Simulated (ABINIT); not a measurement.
# Li3OBr (Pm-3m): RPA correlation energy against the basis, part 2 of 2

How does the RPA correlation energy of Li3OBr (Pm-3m) approach its basis limit?

ABINIT 10.8.3.22 (patched build); LDA and many-body steps on it, plane waves.

So far. Step 2 (Empty states on the mesh, 2×2×2 mesh, 212 bands): On this mesh the gap is 4.253 eV. Step 3 (RPA energy: 2×2×2 mesh, 41 bands, screening to 43.5 eV): Local fields lower ε∞ by 9 %. On a Γ-centred mesh this coarse the value itself is usually too large, while a short band sum pulls it down.

## 5. RPA energy: 2×2×2 mesh, 130 bands, screening to 108.8 eV

Level of this step: RPA screening on LDA, plane waves, norm-conserving pseudopotentials (ABINIT).

Contents of run.abi:

```
acell 3*1.0 Angstrom
rprim 
  3.948643000000 0.000000000000 0.000000000000
  0.000000000000 3.948643000000 0.000000000000
  0.000000000000 0.000000000000 3.948643000000
ntypat 3
znucl 3 35 8
natom 5
typat 1 1 1 2 3
xred 
  0.500000000000 0.000000000000 0.000000000000
  0.000000000000 0.000000000000 0.500000000000
  0.000000000000 0.500000000000 0.000000000000
  0.500000000000 0.500000000000 0.500000000000
  0.000000000000 0.000000000000 0.000000000000
pp_dirpath "pseudos"
pseudos "Li.upf, Br.upf, O.upf"
ecut 36
ngkpt 2 2 2
nshiftk 1
shiftk 0 0 0
kptopt 1
chksymbreak 0
istwfk *1
occopt 1
irdwfk 1
optdriver 3
nband 130
ecuteps 4
inclvkb 2
awtr 1
symchi 1
gwcalctyp 1
nfreqre 0
nfreqim 8
gwrpacorr 1
indata_prefix "in"
outdata_prefix "out"
tmpdata_prefix "tmp"
```

Command:

```
abinit run.abi > log
```

Numbers of over 12 decimals in the logs are rounded to 6 here.

The log of the run:

```text
.Version 10.8.3.22 of ABINIT. v10.8.2 released Aug 2026.

 Symmetries : space group Pm -3 m (#221); Bravais cP (primitive cubic)
[... echo of the input left out ...]
== DATASET  1 ==================================================================
-   mpi_nproc: 1, omp_nthreads: -1 (-1 if OMP is not activated)

--- !DatasetInfo
iteration_state: {dtset: 1, }
dimensions: {natom: 5, nkpt: 4, mband: 130, nsppol: 1, nspinor: 1, nspden: 1, mpw: 4337, }
cutoff_energies: {ecut:  36.0, pawecutdg:  -1.0, }
[...]
[... chi0 elements left out ...]
  [... further frequencies ...]

 For q-point:  0.000010 0.000020 0.000030
  dielectric constant =   4.4687
  dielectric constant without local fields =   5.0224

  Average fulfillment of the sum rule on Im[epsilon] for q-point    1 :     77.23  [%]
[... wings left out ...]
  q-point number  2        q = ( 0.500000, 0.000000, 0.000000) [r.l.u.]
--------------------------------------------------------------------------------
[... chi0 elements left out ...]
  [... further frequencies ...]

  Average fulfillment of the sum rule on Im[epsilon] for q-point    2 :     82.33  [%]

 [... 2 further q-points ...]
```

Elapsed: 8.9 s, on 1 MPI rank of AMD EPYC 9R45, shared host; peak memory 0.29 GiB.

This step gave:

| Item | Value |
| --- | --- |
| ε∞ with local fields, on this mesh, along the program's q direction | 4.469 |
| the same without local fields | 5.022 |
| plasma frequency | 22.20 eV |
| plane waves in the screening matrix | 171 |
| RPA correlation energy | -17.30 eV |

## 6. RPA energy: 2×2×2 mesh, 194 bands, screening to 144.2 eV

run.abi: that of step 5 with these lines changed.

```diff
@@ -27,4 +27,4 @@
 optdriver 3
-nband 130
-ecuteps 4
+nband 194
+ecuteps 5.3
 inclvkb 2
```

Command:

```
abinit run.abi > log
```

The log of the run:

```text
.Version 10.8.3.22 of ABINIT. v10.8.2 released Aug 2026.

 Symmetries : space group Pm -3 m (#221); Bravais cP (primitive cubic)
[... echo of the input left out ...]
== DATASET  1 ==================================================================
-   mpi_nproc: 1, omp_nthreads: -1 (-1 if OMP is not activated)

--- !DatasetInfo
iteration_state: {dtset: 1, }
dimensions: {natom: 5, nkpt: 4, mband: 194, nsppol: 1, nspinor: 1, nspden: 1, mpw: 4337, }
cutoff_energies: {ecut:  36.0, pawecutdg:  -1.0, }
[...]
[... chi0 elements left out ...]
  [... further frequencies ...]

 For q-point:  0.000010 0.000020 0.000030
  dielectric constant =   4.4612
  dielectric constant without local fields =   5.0240

  Average fulfillment of the sum rule on Im[epsilon] for q-point    1 :     84.66  [%]
[... wings left out ...]
  q-point number  2        q = ( 0.500000, 0.000000, 0.000000) [r.l.u.]
--------------------------------------------------------------------------------
[... chi0 elements left out ...]
  [... further frequencies ...]

  Average fulfillment of the sum rule on Im[epsilon] for q-point    2 :     88.49  [%]

 [... 2 further q-points ...]
```

Elapsed: 16 s, on 1 MPI rank; peak memory 0.38 GiB.

Numbers from this step:

```
ε∞ with local fields, on this mesh, along the program's q direction : 4.461
the same without local fields                                       : 5.024
plasma frequency                                                    : 22.20 eV
plane waves in the screening matrix                                 : 251
RPA correlation energy                                              : -19.88 eV
```

## 7. RPA energy: 2×2×2 mesh, 75 bands, screening to 136.1 eV, 2 frequencies

run.abi: that of step 6 with these lines changed.

```diff
@@ -27,4 +27,4 @@
 optdriver 3
-nband 194
-ecuteps 5.3
+nband 75
+ecuteps 5
 inclvkb 2
@@ -34,3 +34,3 @@
 nfreqre 0
-nfreqim 8
+nfreqim 2
 gwrpacorr 1
```

Command:

```
abinit run.abi > log
```

The log of the run:

```text
.Version 10.8.3.22 of ABINIT. v10.8.2 released Aug 2026.

 Symmetries : space group Pm -3 m (#221); Bravais cP (primitive cubic)
[... echo of the input left out ...]
== DATASET  1 ==================================================================
-   mpi_nproc: 1, omp_nthreads: -1 (-1 if OMP is not activated)

--- !DatasetInfo
iteration_state: {dtset: 1, }
dimensions: {natom: 5, nkpt: 4, mband: 75, nsppol: 1, nspinor: 1, nspden: 1, mpw: 4337, }
cutoff_energies: {ecut:  36.0, pawecutdg:  -1.0, }
[...]
[... chi0 elements left out ...]
  [... further frequencies ...]

 For q-point:  0.000010 0.000020 0.000030
  dielectric constant =   4.4535
  dielectric constant without local fields =   5.0159

  Average fulfillment of the sum rule on Im[epsilon] for q-point    1 :     61.81  [%]
[... wings left out ...]
  q-point number  2        q = ( 0.500000, 0.000000, 0.000000) [r.l.u.]
--------------------------------------------------------------------------------
[... chi0 elements left out ...]
  [... further frequencies ...]

  Average fulfillment of the sum rule on Im[epsilon] for q-point    2 :     69.62  [%]

 [... 2 further q-points ...]
```

Elapsed: 5.2 s, on 1 MPI rank; peak memory 0.2 GiB.

This step gave:

| Quantity | Value |
| --- | --- |
| ε∞ with local fields, on this mesh, along the program's q direction | 4.454 |
| the same without local fields | 5.016 |
| plasma frequency | 22.20 eV |
| plane waves in the screening matrix | 251 |
| RPA correlation energy | -15.56 eV |

## 8. The rungs together

Times are wall times on 1 MPI rank of AMD EPYC 9R45, shared host, good to a factor of about two.

```csv
bands,cutoff (eV),plane waves,frequencies,E_c (eV/atom),time
41,43.5,33,8,-1.516,2.8 s
75,70.7,81,8,-2.573,4.5 s
130,108.8,171,8,-3.459,8.9 s
194,144.2,251,8,-3.976,16 s
75,136.1,251,2,-3.111,5.2 s
```

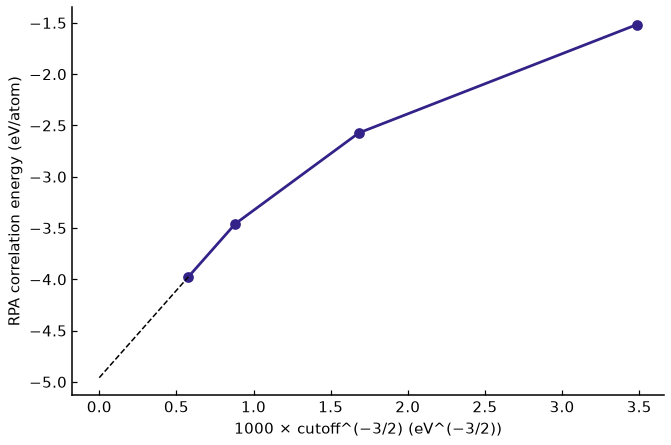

Correlation energy against the cutoff to the power −3/2; dashed, the line to the limit.

## 9. What came out

| Quantity | Value |
| --- | --- |
| 2×2×2 mesh, 41 bands, screening to 43.5 eV | -1.516 eV/atom |
| 2×2×2 mesh, 75 bands, screening to 70.7 eV | -2.573 eV/atom |
| 2×2×2 mesh, 130 bands, screening to 108.8 eV | -3.459 eV/atom |
| 2×2×2 mesh, 194 bands, screening to 144.2 eV | -3.976 eV/atom |
| limit by the two highest rungs | -4.96 eV/atom |

Rows off the diagonal of bands and cutoff are checks and stay out of the ladder. The energy is still falling: −0.517 eV/atom over the last rung. A line in cutoff^(−3/2) puts the limit near -4.96 eV/atom, 25 % beyond the top rung; the pair below gives -4.43, so the estimate is rough. The value holds the valence electrons of these pseudopotentials alone, on one mesh; differences between structures converge far faster than the total.

[Paths, hosts, dates, memory and timing lines, banners, echoed tables and standing remarks are left out of the program output.]

[Logs are printed without paths, hosts, clocks, repeated set-up lines and the standing remarks that a program may print on its own settings, such as how far it seeks lower states.]

[Runs of the session that timed out or met a known fault of the program may be left out.]

[Hosts, paths, dates, database ids (printed as entryN), source tags and the programs' standing remarks are cut or masked in the printed files.]

[G0W0 gaps are taken among the corrected bands and points alone; a level outside them can change the order at an edge.]

[Where the unnamed code stands beside ABINIT at settings called matched, ABINIT's density can come from a denser mesh and the files from another edition; pairs whose starting gaps differed by over 0.03 eV were left out, so agreement reads better than it is.]
